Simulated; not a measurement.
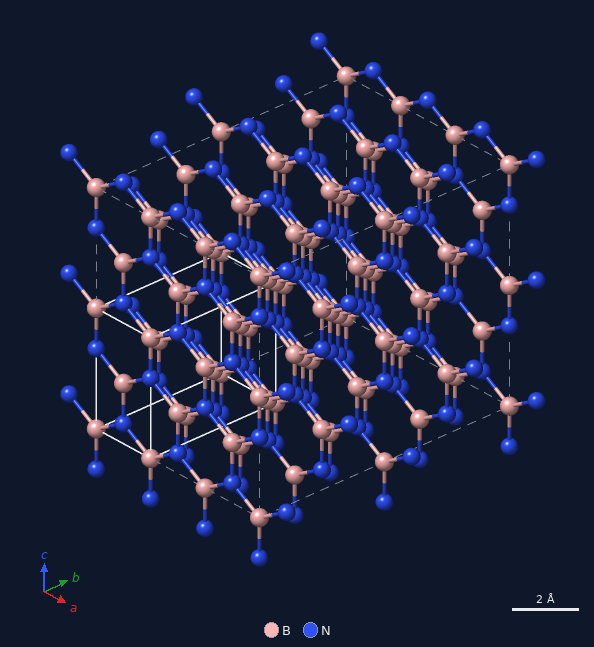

Ball-and-stick representation of a periodic structure, projected from a general direction. The structure is repeated 3×2×2 times; solid lines mark one conventional unit cell. Some neighbours outside the box are added.

BN, space group Fmm2 (No. 42), a = 2.47 Å, b = 5.14 Å, c = 4.22 Å, α = 90.00°, β = 90.00°, γ = 90.00°.

Theory: DFT PBE+D3(BJ), scalar-relativistic, plane waves, PAW. Numerical settings: a cutoff energy of 420 eV, k-points about 0.25 Å⁻¹ apart, no spin polarisation.

Does it come out as a metal, or with a gap?

A semiconductor at this level, with a gap of 1.41 eV on the k-mesh (the true edges may lie between mesh points, so the gap can be somewhat smaller).

The structure was taken from a structure listed in the Materials Project. It was relaxed with DFT PBE+D3(BJ), scalar-relativistic, plane waves, PAW under a constraint or pressure on the cell, so some stress remains.

At this level of theory the cell isn't at rest (compressed, at 32 GPa), so its distances can differ from those at equilibrium, the more so the softer the solid.

Run time: the PBE+D3(BJ) cell relaxation behind this (2 atoms in its input) needed 51 s on one thread (processor not recorded). The program was a development build.
